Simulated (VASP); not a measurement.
# GeI2: band edges, masses and strain, part 8 of 10

Aim: the gap of GeI2, the masses at its band edges and their response to strain. The start is a cell from a database of measured crystal structures.

VASP 6.6.1, plane waves and PAW; the level of theory is named at each step.

So far, least gap on mesh and path (eV): step 3 (bands on a dense mesh, PBEsol) 1.80; step 5 (bands with spin-orbit coupling, PBEsol, spin-orbit coupling) 1.66; step 8 (bands on the mesh of the strain series, PBEsol) 1.80; step 10 (bands of the strained cell, strain hydrostatic -0.5 %, PBEsol) 1.78; step 14 (bands of the strained cell, strain along x -0.5 %, PBEsol) 1.79.

The database entry behind the starting cell has ideal inner coordinates that were not refined, so it need not match the best structure at ambient conditions.

### 16. Bands of the strained cell, strain along x 0.5 %

Level of this step: PBEsol; plane waves and PAW (Ge_d, I) (VASP).

Input file INCAR:

```
SYSTEM = GeI2
PREC = Accurate
ENCUT = 410
EDIFF = 1E-06
NELM = 100
ISMEAR = 0
SIGMA = 0.02
LREAL = .FALSE.
ALGO = Normal
GGA = PS
NBANDS = 27
LORBIT = 11
LWAVE = .FALSE.
LCHARG = .FALSE.
KPAR = 4
ISIF = 2
```

Input file POSCAR:

```
GeI2
1.0
    4.1506500362      0.0000000000      0.0000000000
   -2.0753250181      3.5766849490      0.0000000000
    0.0000000000      0.0000000000      6.7900000000
Ge I
1 2
Direct
    0.0000000000      0.0000000000      0.0000000000
    0.3338183833      0.6676367677      0.2576936553
    0.6661816167      0.3323632323      0.7423063447
```

Input file KPOINTS:

```
Automatic mesh
0
Gamma
8 8 4
0 0 0
```

Input file KPOINTS_OPT:

```
Line mode
16
Line-mode
Reciprocal
  0.00000000   0.00000000   0.00000000 GAMMA
  0.66833750  -0.33416875   0.00000000 X

  0.66833750  -0.33416875   0.00000000 X
  0.50000000   0.00000000   0.00000000 S

  0.50000000   0.00000000   0.00000000 S
  0.50000000   0.00000000   0.50000000 R

  0.50000000   0.00000000   0.50000000 R
  0.66833750  -0.33416875   0.50000000 A

  0.66833750  -0.33416875   0.50000000 A
  0.00000000   0.00000000   0.50000000 Z

  0.00000000   0.00000000   0.50000000 Z
  0.00000000   0.00000000   0.00000000 GAMMA

  0.00000000   0.00000000   0.00000000 GAMMA
  0.00000000   0.50000000   0.00000000 Y

  0.00000000   0.50000000   0.00000000 Y
  0.33166250   0.33416875   0.00000000 X1

  0.33166250   0.33416875   0.00000000 X1
  0.33166250   0.33416875   0.50000000 A1

  0.33166250   0.33416875   0.50000000 A1
  0.00000000   0.50000000   0.50000000 T

  0.00000000   0.50000000   0.50000000 T
  0.00000000   0.50000000   0.00000000 Y

  0.00000000   0.00000000   0.50000000 Z
  0.00000000   0.50000000   0.50000000 T
```

Potentials, in the order of the species: Ge_d and I (PBE family, release 64).

On the command line:

```
mpirun -np 4 vasp_std
```

What it wrote:

```text
[... set-up lines as in an earlier step ...]
 entering main loop
       N       E                     dE             d eps       ncg     rms          rms(c)
DAV:   1     0.202244588476E+03    0.20224E+03   -0.10589E+04  5312   0.137E+03
DAV:   2     0.208215367135E+02   -0.18142E+03   -0.16884E+03  4679   0.460E+02
DAV:   3    -0.815106945744E+01   -0.28973E+02   -0.28678E+02  5087   0.965E+01
DAV:   4    -0.942358002022E+01   -0.12725E+01   -0.12715E+01  5122   0.230E+01
[...]
DAV:  10    -0.942538006639E+01   -0.14708E-05   -0.27094E-05  5242   0.276E-02    0.145E-02
DAV:  11    -0.942538270938E+01   -0.26430E-05   -0.31355E-06  4692   0.102E-02    0.372E-03
DAV:  12    -0.942538309952E+01   -0.39014E-06   -0.36100E-07  3615   0.337E-03
   1 F= -.94253831E+01 E0= -.94253831E+01  d E =-.356110E-27
 Start KPOINTS_OPT (optional k-point list driver)
k-point batch [1-78\192]
       N       E                     dE             ncg
DAV:   1    -0.167957900750E+04   -0.53405E+05     5392
DAV:   2    -0.157407803424E+05   -0.14061E+05     4734
DAV:   3    -0.179127029232E+05   -0.21719E+04     5105
DAV:   4    -0.180068334931E+05   -0.94131E+02     5132
[...]
DAV:   8    -0.180096839064E+05   -0.56042E-04     4957
DAV:   9    -0.180096839092E+05   -0.27426E-05     3786
DAV:  10    -0.180096839096E+05   -0.44076E-06     3190
[...]
k-point batch [157-192\192]
       N       E                     dE             ncg
DAV:   1     0.325849313930E+05   -0.23459E+05     2470
DAV:   2     0.259843866127E+05   -0.66005E+04     2170
DAV:   3     0.249467517363E+05   -0.10376E+04     2368
DAV:   4     0.249010605393E+05   -0.45691E+02     2472
[...]
DAV:   8     0.248996798123E+05   -0.23355E-04     2288
DAV:   9     0.248996798112E+05   -0.11357E-05     1764
DAV:  10     0.248996798110E+05   -0.21996E-06     1429
```

Run time: 54 s. Hardware: 4 MPI ranks of Intel Xeon 6975P-C (Granite Rapids), shared host; peak memory 1.3 GiB.

OUTCAR, selected parts (step 16):

```text
  Total        0.4350890      0.5474161      0.2487119      0.0000000      0.0165601      0.0000000
  in kB        6.9154768      8.7008471      3.9531250      0.0000000      0.2632123      0.0000000
  external PRESSURE =       6.5231497 kB  Pullay stress =       0.0000000 kB

 POSITION                                       TOTAL-FORCE (eV/Angst)
 -----------------------------------------------------------------------------------
      0.00000      0.00000      0.00000         0.000000      0.000000      0.000000
     -0.00000      2.38793      1.74974         0.000000      0.002105      0.001452
      2.07533      1.18876      5.04026        -0.000000     -0.002105     -0.001452
 -----------------------------------------------------------------------------------
    total drift:                               -0.000000     -0.000000      0.000000

  FREE ENERGIE OF THE ION-ELECTRON SYSTEM (eV)
  ---------------------------------------------------
  free  energy   TOTEN  =        -9.4253830995 eV

  energy  without entropy=       -9.4253830995  energy(sigma->0) =       -9.42538310

[... 2 parts as in an earlier step ...]

[... 1 further part left out ...]
[key lines of the parts left out:]
E-fermi :   3.8860
```

The electronic bands at the labelled points (eV, zero at the valence-band top; v1 is the highest filled band, c1 the lowest empty one):

```csv
point,v4,v3,v2,v1,c1,c2,c3,c4
Γ,-1.31,-1.26,-1.23,-1.21,2.09,2.58,2.59,6.32
X,-3.48,-2.41,-2.40,-1.05,3.98,3.98,4.24,6.30
S,-2.79,-2.40,-1.22,-0.75,2.31,3.06,4.28,4.32
R,-2.60,-1.93,-1.59,-1.33,2.67,3.04,3.60,4.78
A,-3.82,-1.40,-1.40,-0.28,2.70,2.71,3.43,7.01
Z,-1.42,-1.06,-1.04,-0.02,1.80,2.38,2.40,5.98
Γ,-1.31,-1.26,-1.23,-1.21,2.09,2.58,2.59,6.32
Y,-2.83,-2.41,-1.25,-0.78,2.27,3.03,4.27,4.32
X1,-3.48,-2.41,-2.40,-1.05,3.98,3.98,4.24,6.30
A1,-3.82,-1.40,-1.40,-0.28,2.70,2.71,3.43,7.01
T,-2.62,-1.94,-1.62,-1.33,2.67,3.00,3.58,4.78
Y,-2.83,-2.41,-1.25,-0.78,2.27,3.03,4.27,4.32
jump to Z,-1.42,-1.06,-1.04,-0.02,1.80,2.38,2.40,5.98
T,-2.62,-1.94,-1.62,-1.33,2.67,3.00,3.58,4.78
```

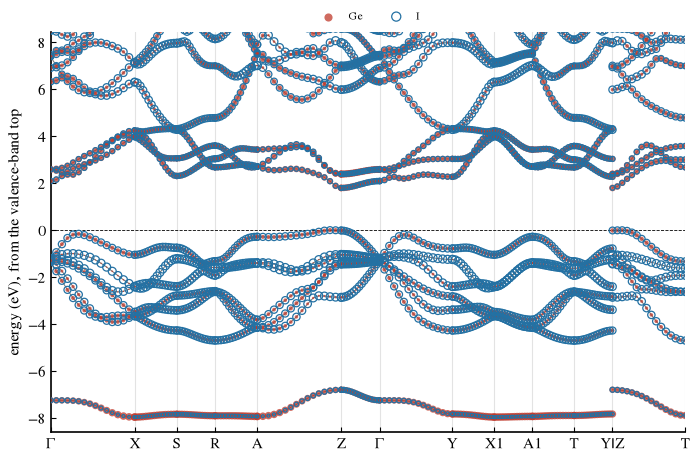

Electronic bands along the path; dots are coloured as in the legend, and their area grows with the weight.

The value for the least gap on mesh and path stays at 1.80 eV, as in step 8 (changed since: strain along x 0.5 %).

### 17. Strained cell, atoms relaxed

INCAR, as its differences from that of step 16:

```diff
@@ -10,3 +10,3 @@
 GGA = PS
-NBANDS = 27
+NBANDS = 20
 LORBIT = 11
@@ -15,2 +15,5 @@
 KPAR = 4
+IBRION = 2
+NSW = 30
 ISIF = 2
+EDIFFG = -0.003
```

Input file POSCAR:

```
GeI2
1.0
    4.1300000360      0.0000000000      0.0000000000
   -2.0650000180      3.5588015243      0.0000000000
    0.0000000000      0.0000000000      6.7900000000
Ge I
1 2
Direct
    0.0000000000      0.0000000000      0.0000000000
    0.3333333330      0.6666666670      0.2583347488
    0.6666666670      0.3333333330      0.7416652512
```

KPOINTS is that of step 16.

On the command line:

```
mpirun -np 4 vasp_std
```

What it wrote:

```text
[... set-up lines as in an earlier step ...]
 entering main loop
       N       E                     dE             d eps       ncg     rms          rms(c)
DAV:   1     0.191523028576E+03    0.19152E+03   -0.11295E+04  3652   0.182E+03
DAV:   2     0.156432336910E+02   -0.17588E+03   -0.16817E+03  3596   0.471E+02
DAV:   3    -0.844784986296E+01   -0.24091E+02   -0.23801E+02  3748   0.116E+02
DAV:   4    -0.941896123588E+01   -0.97111E+00   -0.97021E+00  3704   0.259E+01
[...]
DAV:  10    -0.941880508130E+01    0.84228E-06   -0.38640E-05  3696   0.553E-02    0.138E-02
DAV:  11    -0.941880853723E+01   -0.34559E-05   -0.50517E-06  3580   0.144E-02    0.249E-03
DAV:  12    -0.941880866789E+01   -0.13067E-06   -0.20485E-07  2396   0.411E-03
   1 F= -.94188087E+01 E0= -.94188087E+01  d E =-.941881E+01
[...]
2 F= -.94188665E+01 E0= -.94188665E+01  d E =-.577859E-04
[...]
3 F= -.94189498E+01 E0= -.94189498E+01  d E =-.141089E-03
[...]
4 F= -.94189506E+01 E0= -.94189506E+01  d E =-.141913E-03
[...]
5 F= -.94189527E+01 E0= -.94189527E+01  d E =-.210703E-05
 trial-energy change:   -0.000002  1 .order   -0.000002   -0.000003   -0.000002
 step:   4.8296(harm=  4.8296)  dis= 0.00083  next Energy=    -9.418954 (dE=-0.362E-05)
 reached required accuracy - stopping structural energy minimisation
```

It took 42 s on 4 MPI ranks; peak memory 1 GiB; 2.8 min of CPU time.

OUTCAR, selected parts (step 17):

```text
  Total        0.6108406      0.7268011      0.2927651      0.0000000      0.0188018      0.0000000
  in kB        9.8065194     11.6681644      4.7000912      0.0000000      0.3018459      0.0000000
  external PRESSURE =       8.7249250 kB  Pullay stress =       0.0000000 kB

 POSITION                                       TOTAL-FORCE (eV/Angst)
 -----------------------------------------------------------------------------------
     -2.06500      3.55880      0.00000         0.000000      0.000000      0.000000
     -0.00000      2.37598      1.75847         0.000000      0.002155     -0.001398
      2.06500      1.18283      5.03153        -0.000000     -0.002155      0.001398
 -----------------------------------------------------------------------------------
    total drift:                                0.000000      0.000000     -0.000000

  FREE ENERGIE OF THE ION-ELECTRON SYSTEM (eV)
  ---------------------------------------------------
  free  energy   TOTEN  =        -9.4189526875 eV

  energy  without entropy=       -9.4189526875  energy(sigma->0) =       -9.41895269

[... 2 parts as in an earlier step ...]

[... 2 further parts left out ...]
[key lines of the parts left out:]
E-fermi :   3.9792
```

### 18. Bands of the strained cell

INCAR, as its differences from that of step 17:

```diff
@@ -10,3 +10,3 @@
 GGA = PS
-NBANDS = 20
+NBANDS = 27
 LORBIT = 11
@@ -15,5 +15,2 @@
 KPAR = 4
-IBRION = 2
-NSW = 30
 ISIF = 2
-EDIFFG = -0.003
```

Input file POSCAR:

```
GeI2
1.0
    4.1300000360      0.0000000000      0.0000000000
   -2.0650000180      3.5588015243      0.0000000000
    0.0000000000      0.0000000000      6.7900000000
Ge I
1 2
Direct
    0.0000000000      0.0000000000      0.0000000000
    0.3338168071      0.6676336152      0.2589800669
    0.6661831929      0.3323663848      0.7410199331
```

KPOINTS is that of step 17.

Input file KPOINTS_OPT:

```
Line mode
16
Line-mode
Reciprocal
  0.00000000   0.00000000   0.00000000 GAMMA
  0.66834592  -0.33417296   0.00000000 X

  0.66834592  -0.33417296   0.00000000 X
  0.50000000   0.00000000   0.00000000 S

  0.50000000   0.00000000   0.00000000 S
  0.50000000   0.00000000   0.50000000 R

  0.50000000   0.00000000   0.50000000 R
  0.66834592  -0.33417296   0.50000000 A

  0.66834592  -0.33417296   0.50000000 A
  0.00000000   0.00000000   0.50000000 Z

  0.00000000   0.00000000   0.50000000 Z
  0.00000000   0.00000000   0.00000000 GAMMA

  0.00000000   0.00000000   0.00000000 GAMMA
  0.00000000   0.50000000   0.00000000 Y

  0.00000000   0.50000000   0.00000000 Y
  0.33165408   0.33417296   0.00000000 X1

  0.33165408   0.33417296   0.00000000 X1
  0.33165408   0.33417296   0.50000000 A1

  0.33165408   0.33417296   0.50000000 A1
  0.00000000   0.50000000   0.50000000 T

  0.00000000   0.50000000   0.50000000 T
  0.00000000   0.50000000   0.00000000 Y

  0.00000000   0.00000000   0.50000000 Z
  0.00000000   0.50000000   0.50000000 T
```

On the command line:

```
mpirun -np 4 vasp_std
```

What it wrote:

```text
[... set-up lines as in an earlier step ...]
 entering main loop
       N       E                     dE             d eps       ncg     rms          rms(c)
DAV:   1     0.200334330751E+03    0.20033E+03   -0.10511E+04  5344   0.136E+03
DAV:   2     0.201724245219E+02   -0.18016E+03   -0.16781E+03  4791   0.459E+02
DAV:   3    -0.818046876118E+01   -0.28353E+02   -0.28075E+02  5003   0.957E+01
DAV:   4    -0.941660944513E+01   -0.12361E+01   -0.12353E+01  5154   0.224E+01
[...]
DAV:  10    -0.941894985730E+01   -0.10128E-05   -0.28069E-05  5185   0.297E-02    0.143E-02
DAV:  11    -0.941895240792E+01   -0.25506E-05   -0.30477E-06  4659   0.986E-03    0.359E-03
DAV:  12    -0.941895274545E+01   -0.33753E-06   -0.32961E-07  3681   0.316E-03
   1 F= -.94189527E+01 E0= -.94189527E+01  d E =-.785632E-22
 Start KPOINTS_OPT (optional k-point list driver)
k-point batch [1-78\192]
       N       E                     dE             ncg
DAV:   1    -0.126034669581E+04   -0.52922E+05     5408
DAV:   2    -0.154814485955E+05   -0.14221E+05     4804
DAV:   3    -0.177056913746E+05   -0.22242E+04     5118
DAV:   4    -0.178050008715E+05   -0.99309E+02     5079
[...]
DAV:   8    -0.178080357137E+05   -0.72277E-04     4705
DAV:   9    -0.178080357158E+05   -0.21277E-05     3692
DAV:  10    -0.178080357162E+05   -0.40378E-06     3108
[...]
k-point batch [157-192\192]
       N       E                     dE             ncg
DAV:   1     0.331837445735E+05   -0.23165E+05     2507
DAV:   2     0.265838795475E+05   -0.65999E+04     2172
DAV:   3     0.255427090268E+05   -0.10412E+04     2410
DAV:   4     0.254969962780E+05   -0.45713E+02     2400
[...]
DAV:   8     0.254956082321E+05   -0.21279E-04     2220
DAV:   9     0.254956082311E+05   -0.10112E-05     1852
DAV:  10     0.254956082309E+05   -0.18667E-06     1484
```

Run time: 50 s. Hardware: 4 MPI ranks; peak memory 1.3 GiB; 3.3 min of CPU time.

Parts of OUTCAR (step 18):

```text
  Total        0.6151926      0.7298602      0.2958715      0.0000000      0.0180379      0.0000000
  in kB        9.8763864     11.7172759      4.7499611      0.0000000      0.2895830      0.0000000
  external PRESSURE =       8.7812078 kB  Pullay stress =       0.0000000 kB

 POSITION                                       TOTAL-FORCE (eV/Angst)
 -----------------------------------------------------------------------------------
      0.00000      0.00000      0.00000         0.000000      0.000000      0.000000
     -0.00000      2.37598      1.75847        -0.000000      0.002285     -0.001373
      2.06500      1.18283      5.03153         0.000000     -0.002285      0.001373
 -----------------------------------------------------------------------------------
    total drift:                               -0.000000     -0.000000     -0.000000

  FREE ENERGIE OF THE ION-ELECTRON SYSTEM (eV)
  ---------------------------------------------------
  free  energy   TOTEN  =        -9.4189527454 eV

  energy  without entropy=       -9.4189527454  energy(sigma->0) =       -9.41895275

[... 2 parts as in an earlier step ...]

[... 1 further part left out ...]
[key lines of the parts left out:]
E-fermi :   4.0265
```

The electronic bands at the labelled points (eV, zero at the valence-band top; v1 is the highest filled band, c1 the lowest empty one):

```csv
point,v4,v3,v2,v1,c1,c2,c3,c4
Γ,-1.35,-1.33,-1.25,-1.23,2.10,2.55,2.57,6.27
X,-3.57,-2.51,-2.50,-1.14,3.92,3.93,4.22,6.30
S,-2.83,-2.51,-1.26,-0.79,2.26,3.00,4.19,4.25
R,-2.63,-2.00,-1.65,-1.41,2.56,3.01,3.56,4.70
A,-3.91,-1.47,-1.47,-0.34,2.62,2.63,3.36,7.00
Z,-1.45,-1.08,-1.06,-0.01,1.79,2.35,2.37,5.90
Γ,-1.35,-1.33,-1.25,-1.23,2.10,2.55,2.57,6.27
Y,-2.87,-2.51,-1.29,-0.82,2.22,2.98,4.19,4.25
X1,-3.57,-2.51,-2.50,-1.14,3.92,3.93,4.22,6.30
A1,-3.91,-1.47,-1.47,-0.34,2.62,2.63,3.36,7.00
T,-2.67,-2.00,-1.68,-1.42,2.56,2.97,3.54,4.70
Y,-2.87,-2.51,-1.29,-0.82,2.22,2.98,4.19,4.25
jump to Z,-1.45,-1.08,-1.06,-0.01,1.79,2.35,2.37,5.90
T,-2.67,-2.00,-1.68,-1.42,2.56,2.97,3.54,4.70
```

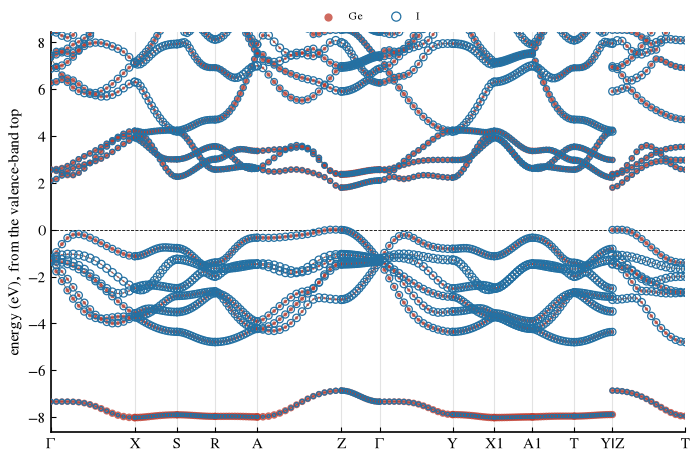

Electronic bands along the path; dots are coloured as in the legend, and their area grows with the weight.

For the least gap on mesh and path, step 8 gave 1.80 eV; this run, with strain along y -0.5 %, gives 1.79 eV.

### 19. Strained cell, atoms relaxed

INCAR, as its differences from that of step 18:

```diff
@@ -10,3 +10,3 @@
 GGA = PS
-NBANDS = 27
+NBANDS = 20
 LORBIT = 11
@@ -15,2 +15,5 @@
 KPAR = 4
+IBRION = 2
+NSW = 30
 ISIF = 2
+EDIFFG = -0.003
```

Input file POSCAR:

```
GeI2
1.0
    4.1300000360      0.0000000000      0.0000000000
   -2.0650000180      3.5945683737      0.0000000000
    0.0000000000      0.0000000000      6.7900000000
Ge I
1 2
Direct
    0.0000000000      0.0000000000      0.0000000000
    0.3333333330      0.6666666670      0.2583347488
    0.6666666670      0.3333333330      0.7416652512
```

KPOINTS is that of step 18.

On the command line:

```
mpirun -np 4 vasp_std
```

What it wrote:

```text
[... set-up lines as in an earlier step ...]
 entering main loop
       N       E                     dE             d eps       ncg     rms          rms(c)
DAV:   1     0.190467149252E+03    0.19047E+03   -0.11410E+04  3664   0.180E+03
DAV:   2     0.154844978118E+02   -0.17498E+03   -0.16763E+03  3624   0.475E+02
DAV:   3    -0.844601102897E+01   -0.23931E+02   -0.23702E+02  3720   0.115E+02
DAV:   4    -0.942927562820E+01   -0.98326E+00   -0.98239E+00  3720   0.262E+01
[...]
DAV:  10    -0.942524742808E+01    0.47889E-07   -0.34522E-05  3640   0.510E-02    0.144E-02
DAV:  11    -0.942525087681E+01   -0.34487E-05   -0.49486E-06  3572   0.141E-02    0.356E-03
DAV:  12    -0.942525102013E+01   -0.14332E-06   -0.24155E-07  2384   0.411E-03
   1 F= -.94252510E+01 E0= -.94252510E+01  d E =-.942525E+01
[...]
2 F= -.94253036E+01 E0= -.94253036E+01  d E =-.525916E-04
[...]
3 F= -.94253857E+01 E0= -.94253857E+01  d E =-.134698E-03
[...]
4 F= -.94253886E+01 E0= -.94253886E+01  d E =-.137544E-03
[...]
5 F= -.94253907E+01 E0= -.94253907E+01  d E =-.209175E-05
 trial-energy change:   -0.000002  1 .order   -0.000002   -0.000002   -0.000002
 step:   4.8578(harm=  4.8578)  dis= 0.00080  next Energy=    -9.425392 (dE=-0.336E-05)
 reached required accuracy - stopping structural energy minimisation
```

The job ended after 33 s (4 MPI ranks; peak memory 1 GiB; 2.1 min of CPU time).

From OUTCAR (step 19):

```text
  Total        0.5437005      0.4287634      0.2435510      0.0000000     -0.0174076      0.0000000
  in kB        8.6417909      6.8149350      3.8710964      0.0000000     -0.2766838      0.0000000
  external PRESSURE =       6.4426074 kB  Pullay stress =       0.0000000 kB

 POSITION                                       TOTAL-FORCE (eV/Angst)
 -----------------------------------------------------------------------------------
      0.00000      0.00000      0.00000        -0.000000      0.000000      0.000000
     -0.00000      2.39293      1.74975         0.000000     -0.002012      0.001375
      2.06500      1.20163      5.04025         0.000000      0.002012     -0.001375
 -----------------------------------------------------------------------------------
    total drift:                               -0.000000      0.000000      0.000000

  FREE ENERGIE OF THE ION-ELECTRON SYSTEM (eV)
  ---------------------------------------------------
  free  energy   TOTEN  =        -9.4253906557 eV

  energy  without entropy=       -9.4253906557  energy(sigma->0) =       -9.42539066

[... 2 parts as in an earlier step ...]

[... 2 further parts left out ...]
[key lines of the parts left out:]
E-fermi :   3.8752
```

(Part 8 of 10 ends here.)

[Lines on the potential files, build, host, timing and source positions are cut from VASP's logs without a mark.]

[Logs are printed without paths, hosts, clocks, repeated set-up lines and the standing remarks that a program may print on its own settings, such as how far it seeks lower states.]

[Hosts, paths, dates, database ids (printed as entryN), source tags and the programs' standing remarks are cut or masked in the printed files.]

[In band tables of VASP the shares of atoms and orbitals are scaled to a sum of 1 inside the atoms' spheres.]
